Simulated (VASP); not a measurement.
# InSe: structure and properties in VASP

Aim: relax InSe with r2SCAN, compute its properties on that cell and hold them against experiment. The steps: relaxing cell and atoms (r2SCAN), second relaxation, single point with fields (r2SCAN), bands along the symmetry lines (r2SCAN), density of states (r2SCAN), vibrations at Γ (r2SCAN), electric field gradients (r2SCAN) and optical spectrum (r2SCAN). The start is a cell from a database of measured crystal structures.

Main program and level: VASP 6.6.1; r2SCAN; plane waves and PAW (In_d, Se).

**What experiment says.**

For InSe, beta polytype, hexagonal (single crystal grown by modified Bridgman-Stockbarger method), “Indium selenide: an insight into electronic band structure and surface excitations” (2017, pmc:5469805) gives, by X-ray diffraction: lattice constant a (a = b) 4.005 ± 0.004 Å; lattice constant c 16.66 ± 0.004 Å.

The database entry behind the starting cell differs from later determinations by our own check (c about 1.7 % long), so it need not match the best structure at ambient conditions.

**1. Set-up**

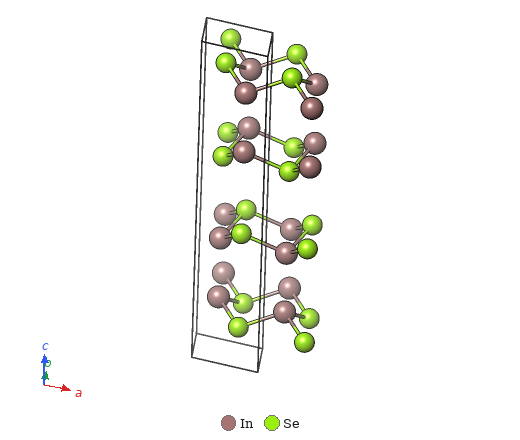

The cell as given, slightly off an axis (indium brown, selenium green). 2×2×1 cells are drawn.

**2. Relaxing cell and atoms (r2SCAN)**

The start need not lie at this functional's minimum. ISIF = 3 frees volume, shape and positions, and EDIFFG sets the threshold on forces and stress at which the search stops. r2SCAN adds the kinetic-energy density, costs more than a GGA and is run with LASPH.

The input, INCAR:

```
SYSTEM = InSe
PREC = Accurate
ENCUT = 400
EDIFF = 1E-06
NELM = 100
ISMEAR = 0
SIGMA = 0.05
LREAL = .FALSE.
ALGO = Normal
METAGGA = R2SCAN
LASPH = .TRUE.
NBANDS = 47
LORBIT = 11
LWAVE = .FALSE.
LCHARG = .FALSE.
KPAR = 4
IBRION = 2
NSW = 60
ISIF = 3
EDIFFG = -0.01
```

The input, POSCAR:

```
InSe
1.0
    4.0500000000      0.0000000000      0.0000000000
   -2.0250000000      3.5074028853      0.0000000000
    0.0000000000      0.0000000000     16.9300000000
In Se
4 4
Direct
    0.3333333333      0.6666666667      0.1570000000
    0.6666666667      0.3333333333      0.6570000000
    0.3333333333      0.6666666667      0.3430000000
    0.6666666667      0.3333333333      0.8430000000
    0.3333333333      0.6666666667      0.6020000000
    0.6666666667      0.3333333333      0.1020000000
    0.3333333333      0.6666666667      0.8980000000
    0.6666666667      0.3333333333      0.3980000000
```

The input, KPOINTS:

```
Automatic mesh
0
Gamma
6 6 2
0 0 0
```

The projector-augmented-wave data sets are In_d and Se (PBE family, release 64).

Started as:

```
> mpirun -np 4 vasp_std
```

The program printed:

```text
[banner, memory and clock lines left out]
running    4 mpi-ranks, on    1 nodes
 distrk:  each k-point on    1 cores,    4 groups
 distr:  one band on    1 cores,    1 groups

 POSCAR found type information on POSCAR InSe
 POSCAR found :  2 types and       8 ions
|                                                                             |
|               ----> ADVICE to this user running VASP <----                  |
|                                                                             |
|     You enforced a specific xc type in the INCAR file but a different       |
|     [... a line on the potential file left out ...]
|     I HOPE YOU KNOW WHAT YOU ARE DOING!                                     |
|                                                                             |

 LDA part: xc-table for (None), standard interpolation
 POSCAR, INCAR and KPOINTS ok, starting setup
 FFT: planning ... GRIDC
 FFT: planning ... GRID_SOFT
 FFT: planning ... GRID
 WAVECAR not read
 entering main loop
       N       E                     dE             d eps       ncg     rms          rms(c)
DAV:   1     0.604357942982E+03    0.60436E+03   -0.30327E+04  1316   0.153E+03
DAV:   2    -0.559291535120E+02   -0.66029E+03   -0.64109E+03  1324   0.425E+02
DAV:   3    -0.159304336446E+03   -0.10338E+03   -0.10088E+03  1618   0.190E+02
DAV:   4    -0.165662348536E+03   -0.63580E+01   -0.63213E+01  1576   0.473E+01
DAV:   5    -0.165924053467E+03   -0.26170E+00   -0.26160E+00  1755   0.918E+00    0.154E+01
DAV:   6    -0.151191935235E+03    0.14732E+02   -0.66053E+00  1729   0.401E+01    0.761E+00
DAV:   7    -0.151193411417E+03   -0.14762E-02   -0.18546E+00  1587   0.638E+00    0.379E+00
DAV:   8    -0.151234647358E+03   -0.41236E-01   -0.11473E-01  1900   0.263E+00    0.102E+00
DAV:   9    -0.151226083472E+03    0.85639E-02   -0.33398E-02  1547   0.101E+00    0.257E-01
DAV:  10    -0.151226967607E+03   -0.88414E-03   -0.58093E-03  1851   0.473E-01    0.183E-01
DAV:  11    -0.151227172334E+03   -0.20473E-03   -0.10270E-03  1826   0.172E-01    0.136E-01
DAV:  12    -0.151227143307E+03    0.29026E-04   -0.31065E-04  1463   0.113E-01    0.489E-02
DAV:  13    -0.151227141363E+03    0.19447E-05   -0.55108E-05  1872   0.319E-02    0.172E-02
DAV:  14    -0.151227139211E+03    0.21515E-05   -0.38807E-06  1424   0.168E-02    0.318E-02
DAV:  15    -0.151227142689E+03   -0.34773E-05   -0.72870E-06  1233   0.211E-02    0.159E-02
DAV:  16    -0.151227142357E+03    0.33143E-06   -0.57931E-07   903   0.467E-03
   1 F= -.15122714E+03 E0= -.15122670E+03  d E =-.151227E+03
 curvature:   0.00 expect dE= 0.000E+00 dE for cont linesearch  0.000E+00
 trial: gam= 0.00000 g(F)=  0.231E+01 g(S)=  0.203E+01 ort = 0.000E+00 (trialstep = 0.100E+01)
 search vector abs. value=  0.434E+01
 bond charge predicted
       N       E                     dE             d eps       ncg     rms          rms(c)
DAV:   1    -0.160386232193E+03   -0.91591E+01   -0.13470E+03  1694   0.459E+02    0.242E+01
DAV:   2    -0.154632671533E+03    0.57536E+01   -0.81918E+01  1650   0.812E+01    0.101E+01
DAV:   3    -0.152254395856E+03    0.23783E+01   -0.10628E+01  1762   0.333E+01    0.294E+00
DAV:   4    -0.152188627615E+03    0.65768E-01   -0.70137E-01  1748   0.523E+00    0.218E+00
DAV:   5    -0.152155838190E+03    0.32789E-01   -0.54393E-02  1894   0.139E+00    0.159E+00
DAV:   6    -0.152151754456E+03    0.40837E-02   -0.18510E-02  1610   0.743E-01    0.628E-01
DAV:   7    -0.152151256772E+03    0.49768E-03   -0.52879E-03  1738   0.783E-01    0.367E-01
DAV:   8    -0.152151513062E+03   -0.25629E-03   -0.17113E-03  1863   0.247E-01    0.104E-01
DAV:   9    -0.152151481716E+03    0.31345E-04   -0.22946E-04  1606   0.111E-01    0.965E-02
DAV:  10    -0.152151488083E+03   -0.63667E-05   -0.27049E-05  1978   0.254E-02    0.106E-01
DAV:  11    -0.152151486391E+03    0.16922E-05   -0.96888E-06  1235   0.151E-02    0.413E-02
DAV:  12    -0.152151482906E+03    0.34846E-05   -0.25901E-06  1091   0.921E-03    0.173E-02
DAV:  13    -0.152151483259E+03   -0.35244E-06   -0.92444E-07   863   0.894E-03
   2 F= -.15215148E+03 E0= -.15215148E+03  d E =-.924341E+00
[... from here on, the cycles between the ionic steps are left out ...]
   3 F= -.15249698E+03 E0= -.15249695E+03  d E =-.126984E+01
   4 F= -.15277590E+03 E0= -.15277578E+03  d E =-.278917E+00
   5 F= -.15282482E+03 E0= -.15282482E+03  d E =-.327837E+00
   6 F= -.15291177E+03 E0= -.15291177E+03  d E =-.869520E-01
   7 F= -.15292219E+03 E0= -.15292219E+03  d E =-.973738E-01
   8 F= -.15293463E+03 E0= -.15293463E+03  d E =-.124391E-01
   9 F= -.15294182E+03 E0= -.15294182E+03  d E =-.196275E-01
  10 F= -.15294181E+03 E0= -.15294181E+03  d E =-.196239E-01
  11 F= -.15294220E+03 E0= -.15294220E+03  d E =-.388214E-03
  12 F= -.15294223E+03 E0= -.15294223E+03  d E =-.418223E-03
  13 F= -.15294229E+03 E0= -.15294229E+03  d E =-.480804E-03
  14 F= -.15294257E+03 E0= -.15294257E+03  d E =-.279266E-03
  15 F= -.15294330E+03 E0= -.15294330E+03  d E =-.100330E-02
  16 F= -.15294425E+03 E0= -.15294425E+03  d E =-.195286E-02
  17 F= -.15294414E+03 E0= -.15294414E+03  d E =-.184753E-02
  18 F= -.15294452E+03 E0= -.15294452E+03  d E =-.222607E-02
  19 F= -.15294490E+03 E0= -.15294490E+03  d E =-.377269E-03
  20 F= -.15294536E+03 E0= -.15294536E+03  d E =-.837775E-03
 curvature:  -3.05 expect dE=-0.374E-03 dE for cont linesearch -0.147E-06
 trial: gam= 0.10921 g(F)=  0.147E-04 g(S)=  0.108E-03 ort =-0.229E-04 (trialstep = 0.381E+00)
 search vector abs. value=  0.247E-03
 bond charge predicted
       N       E                     dE             d eps       ncg     rms          rms(c)
DAV:   1    -0.152945447962E+03   -0.89967E-04   -0.36380E-03  1387   0.310E-01    0.509E-02
DAV:   2    -0.152945415522E+03    0.32441E-04   -0.19427E-04  1853   0.135E-01    0.275E-02
DAV:   3    -0.152945396619E+03    0.18903E-04   -0.18380E-05  1489   0.347E-02    0.141E-02
DAV:   4    -0.152945392164E+03    0.44553E-05   -0.14050E-05  1802   0.251E-02    0.550E-03
DAV:   5    -0.152945392177E+03   -0.13452E-07   -0.30156E-06  1107   0.130E-02
  21 F= -.15294539E+03 E0= -.15294539E+03  d E =-.346571E-04
 trial-energy change:   -0.000035  1 .order   -0.000036   -0.000046   -0.000027
 step:   0.9400(harm=  0.9400)  dis= 0.00083  next Energy=  -152.945414 (dE=-0.564E-04)
 reached required accuracy - stopping structural energy minimisation
```

Elapsed: 21 min, on 4 MPI ranks of Intel Xeon 6975P-C (Granite Rapids), shared host; peak memory 1.4 GiB; 69 min of CPU time.

Lines that name or quote the potential files are left out of all logs, and their timing lines are given in words.

From OUTCAR (step 2):

```text
ion  position               nearest neighbor table
   1  0.333  0.667  0.157-   6 2.52   6 2.52   6 2.52   3 3.15
   2  0.667  0.333  0.657-   5 2.52   5 2.52   5 2.52   4 3.15
   3  0.333  0.667  0.343-   8 2.52   8 2.52   8 2.52   1 3.15
   4  0.667  0.333  0.843-   7 2.52   7 2.52   7 2.52   2 3.15
   5  0.333  0.667  0.602-   2 2.52   2 2.52   2 2.52
   6  0.667  0.333  0.102-   1 2.52   1 2.52   1 2.52
   7  0.333  0.667  0.898-   4 2.52   4 2.52   4 2.52
   8  0.667  0.333  0.398-   3 2.52   3 2.52   3 2.52

  LATTYP: Found a hexagonal cell.
 ALAT       =     4.0500000000
 C/A-ratio  =     4.1802469136

 Subroutine GETGRP returns: Found 24 space group operations
 (whereof 12 operations were pure point group operations)

The static configuration has the point symmetry D_3d.
 The point group associated with its full space group is D_6h.

 Found     14 irreducible k-points:

   k-points           NKPTS =     14   k-points in BZ     NKDIM =     14   number of bands    NBANDS=     47

   dimension x,y,z NGX =    28 NGY =   28 NGZ =  112
   dimension x,y,z NGXF=    56 NGYF=   56 NGZF=  224

   ENCUT  =  400.0 eV  29.40 Ry    5.42 a.u.   6.60  6.60 27.61*2*pi/ulx,y,z

   NELECT =      76.0000    total number of electrons

 k-points in reciprocal lattice and weights: Automatic mesh
   0.00000000  0.00000000  0.00000000       0.014
   0.16666667  0.00000000  0.00000000       0.083
   0.33333333 -0.00000000  0.00000000       0.083
   0.50000000 -0.00000000  0.00000000       0.042
   0.16666667  0.16666667  0.00000000       0.083
   0.33333333  0.16666667  0.00000000       0.167
   0.33333333  0.33333333  0.00000000       0.028
   0.00000000  0.00000000  0.50000000       0.014
   0.16666667  0.00000000  0.50000000       0.083
[...]
0.33333333  0.16666667  0.50000000       0.167
   0.33333333  0.33333333  0.50000000       0.028

 average (electrostatic) potential at core
       1-103.2837       2-103.2837       3-103.2837       4-103.2837       5 -58.9355
       6 -58.9355       7 -58.9355       8 -58.9355

 E-fermi :   3.5720

 k-point     1 :       0.0000    0.0000    0.0000
  band No.  band energies     occupation
    ...
     34       2.0847      2.00000
     35       2.0847      2.00000
     36       2.1655      2.00000
     37       2.1655      2.00000
     38       3.3170      2.00000
     39       4.2130      0.00000
     40       5.2030      0.00000
     41       5.8836      0.00000
     42       5.9085      0.00000
     43       7.9381      0.00000
    ...

 k-point     2 :       0.1667    0.0000    0.0000
  band No.  band energies     occupation
    ...
     34       1.7584      2.00000
     35       1.7868      2.00000
     36       1.9051      2.00000
     37       2.4107      2.00000
     38       3.1093      2.00000
     39       5.3578      0.00000
     40       5.7849      0.00000
     41       6.3669      0.00000
     42       6.6131      0.00000
     43       7.3445      0.00000
    ...

 k-point     3 :       0.3333   -0.0000    0.0000
  band No.  band energies     occupation
    ...
     34       1.2722      2.00000
     35       1.3182      2.00000
     36       1.4454      2.00000
     37       2.2647      2.00000
     38       2.3592      2.00000
     39       5.2129      0.00000
     40       5.4507      0.00000
     41       5.7527      0.00000
     42       5.7753      0.00000
     43       7.3994      0.00000
    ...

  Total       -0.0501798     -0.0501798      0.0409214      0.0000000      0.0000000      0.0000000
  in kB       -0.3272949     -0.3272949      0.2669073      0.0000000      0.0000000      0.0000000
  external PRESSURE =      -0.1292275 kB  Pullay stress =       0.0000000 kB

  energy-cutoff  :      400.00
  volume of cell :      245.64
      direct lattice vectors                 reciprocal lattice vectors
     4.045673316  0.000000000 -0.000000000     0.247177644  0.142708079  0.000000000
    -2.022836658  3.503655867  0.000000000    -0.000000000  0.285416159  0.000000000
     0.000000000 -0.000000000 17.329595190     0.000000000 -0.000000000  0.057704752

 POSITION                                       TOTAL-FORCE (eV/Angst)
 -----------------------------------------------------------------------------------
     -0.00000      2.33577      2.93374        -0.000000      0.000000     -0.001061
      2.02284      1.16789     11.59854         0.000000     -0.000000     -0.001061
     -0.00000      2.33577      5.73106        -0.000000      0.000000      0.001061
      2.02284      1.16789     14.39585         0.000000     -0.000000      0.001061
     -0.00000      2.33577     10.34022        -0.000000     -0.000000     -0.002174
      2.02284      1.16789      1.67542         0.000000      0.000000     -0.002174
     -0.00000      2.33577     15.65417        -0.000000     -0.000000      0.002174
      2.02284      1.16789      6.98937         0.000000      0.000000      0.002174
 -----------------------------------------------------------------------------------
    total drift:                               -0.000000      0.000000      0.000000

  FREE ENERGIE OF THE ION-ELECTRON SYSTEM (eV)
  ---------------------------------------------------
  free  energy   TOTEN  =      -152.9453921772 eV

  energy  without entropy=     -152.9453921772  energy(sigma->0) =     -152.94539218

 reached required accuracy - stopping structural energy minimisation

 total charge
# of ion       s       p       d       tot
------------------------------------------
    1        0.848   0.689   9.884  11.420
    2        0.848   0.689   9.884  11.420
    3        0.848   0.689   9.884  11.420
    4        0.848   0.689   9.884  11.420
    5        1.466   2.387   0.022   3.874
    6        1.466   2.387   0.022   3.874
    7        1.466   2.387   0.022   3.874
    8        1.466   2.387   0.022   3.874
--------------------------------------------------
tot          9.254  12.301  39.624  61.178

[... 3 further parts left out ...]
```

CONTCAR:

```
InSe
   1.00000000000000
     4.0456733162922989    0.0000000000000000   -0.0000000000000000
    -2.0228366581461494    3.5036558672954530    0.0000000000000000
     0.0000000000000000   -0.0000000000000000   17.3295951898715366
  In              Se
     4     4
Direct
     0.3333333332999970    0.6666666667000030    0.1692908045596773
     0.6666666667000030    0.3333333332999970    0.6692908045596772
     0.3333333332999970    0.6666666667000030    0.3307091954403226
     0.6666666667000030    0.3333333332999970    0.8307091954403228
     0.3333333332999970    0.6666666667000030    0.5966798968955577
     0.6666666667000030    0.3333333332999970    0.0966798968955576
     0.3333333332999970    0.6666666667000030    0.9033201031044423
     0.6666666667000030    0.3333333332999970    0.4033201031044422
```

The gap is read on the k-mesh alone, so it is an upper bound where the band edges lie off the mesh. The bonds form layers, held to each other by dispersion, which r2SCAN holds only at short range, so the spacing between them may come out too wide. The PAW data sets were made with PBE, which is usual practice but a small mismatch for other functionals. The run keeps the 24 symmetry operations of its start, so it cannot find a distortion of lower symmetry.

The steps of the relaxation:

```csv
step,energy less that of the first step (eV),largest force (eV/Å),pressure (GPa),volume (Å³)
1,0.0000,2.8853,5.94,240.49
2,-0.9243,0.4199,-4.84,280.93
3,-1.2698,0.8925,-2.17,265.54
4,-1.5488,0.3311,-1.12,253.63
5,-1.5977,0.1652,-0.25,246.82
6,-1.6846,0.1899,0.56,241.91
7,-1.6950,0.2027,1.00,239.44
8,-1.7075,0.1679,-0.53,244.73
9,-1.7147,0.0404,0.02,242.74
10,-1.7147,0.0431,0.04,242.67
11,-1.7151,0.0295,0.03,242.82
12,-1.7151,0.0362,0.01,243.03
13,-1.7152,0.0335,0.00,242.94
14,-1.7154,0.0296,0.02,243.01
15,-1.7162,0.0176,0.05,243.23
16,-1.7171,0.0061,0.11,243.67
17,-1.7170,0.0489,0.26,244.53
18,-1.7174,0.0246,0.19,244.06
19,-1.7178,0.0192,0.13,244.46
20,-1.7182,0.0087,-0.03,245.65
21,-1.7183,0.0022,-0.01,245.64
```

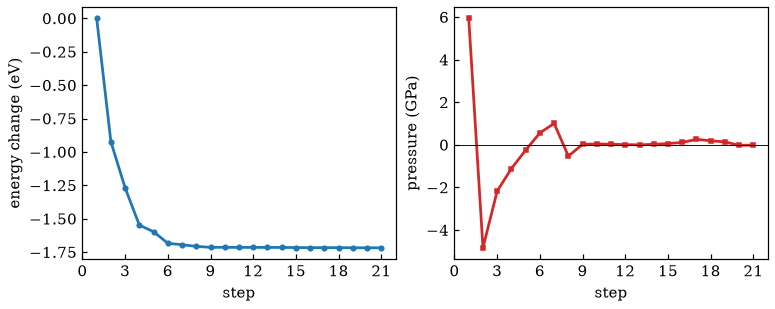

Energy and pressure along the relaxation.

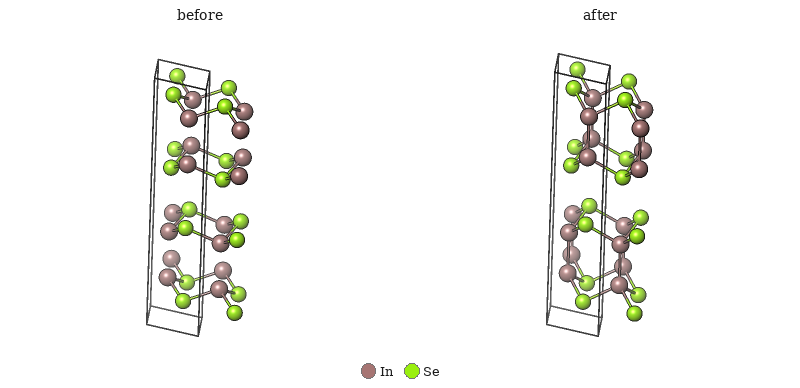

The structure before and after the relaxation, drawn at the same scale.

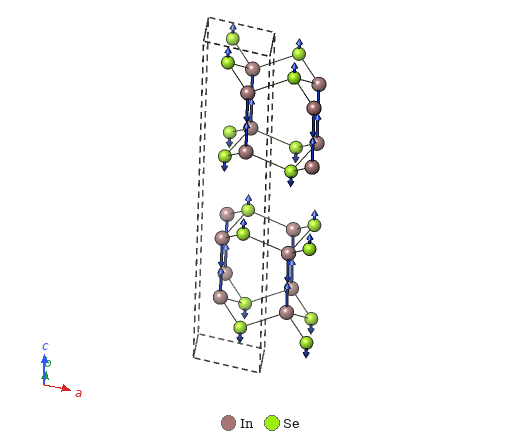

Displacements in the relaxation, exaggerated, measured against the changing cell; the longest in the cell stands for 0.21 Å. 2×2×1 cells are drawn.

| conventional cell, symmetrised | before | after | change |
| --- | --- | --- | --- |
| a (Å) | 4.050 | 4.046 | -0.1 % |
| b (Å) | 4.050 | 4.046 | -0.1 % |
| c (Å) | 16.930 | 17.330 | +2.4 % |
| volume (Å³/atom) | 30.06 | 30.71 | +2.1 % |

The atoms that moved most (Å, as changes of fractional coordinates times the final cell):

| atom | dx | dy | dz | length |
| --- | --- | --- | --- | --- |
| In3 | 0.000 | 0.000 | -0.213 | 0.213 |
| In1 | 0.000 | 0.000 | 0.213 | 0.213 |
| In2 | 0.000 | 0.000 | 0.213 | 0.213 |
| In4 | 0.000 | 0.000 | -0.213 | 0.213 |
| Se8 | 0.000 | 0.000 | 0.092 | 0.092 |
| Se6 | 0.000 | 0.000 | -0.092 | 0.092 |
| Se7 | 0.000 | 0.000 | 0.092 | 0.092 |
| Se5 | 0.000 | 0.000 | -0.092 | 0.092 |

Final coordinates:

```xyz
8
Lattice="4.0457 0.0000 0.0000 -2.0228 3.5037 0.0000 0.0000 0.0000 17.3296" Properties=species:S:1:pos:R:3 pbc="T T T"
In    0.0000    2.3358    2.9337
In    2.0228    1.1679   11.5985
In    0.0000    2.3358    5.7311
In    2.0228    1.1679   14.3959
Se    0.0000    2.3358   10.3402
Se    2.0228    1.1679    1.6754
Se    0.0000    2.3358   15.6542
Se    2.0228    1.1679    6.9894
```

Numbers from this step:

- electrons: 76
- bands: 47
- irreducible k-points: 14
- symmetry operations: 24
- free energy (TOTEN): -152.9454 eV
- Fermi energy: 3.572 eV
- pressure: -0.01292 GPa
- metallic: no
- valence top at k: 0, 0, 0
- conduction bottom at k: 0, 0, 0
- least direct gap at k: 0, 0, 0
- SCF cycles over all ionic steps: 172
- gap on the k-mesh: 0.8960 eV
- least direct gap on the k-mesh: 0.8960 eV

It ends with a largest force of 0.002 eV/Å and a pressure of -0.01 GPa. The volume lies +2.1 % from that of the database's start.

[end of part 1 of 5]

[Lines on the potential files, build, host, timing and source positions are cut from VASP's logs without a mark.]

[Logs are printed without paths, hosts, clocks, repeated set-up lines and the standing remarks that a program may print on its own settings, such as how far it seeks lower states.]

[Hosts, paths, dates, database ids (printed as entryN), source tags and the programs' standing remarks are cut or masked in the printed files.]

[A measured line is paired with the nearest computed mode of its activity, which favours agreement.]

[In band tables of VASP the shares of atoms and orbitals are scaled to a sum of 1 inside the atoms' spheres.]
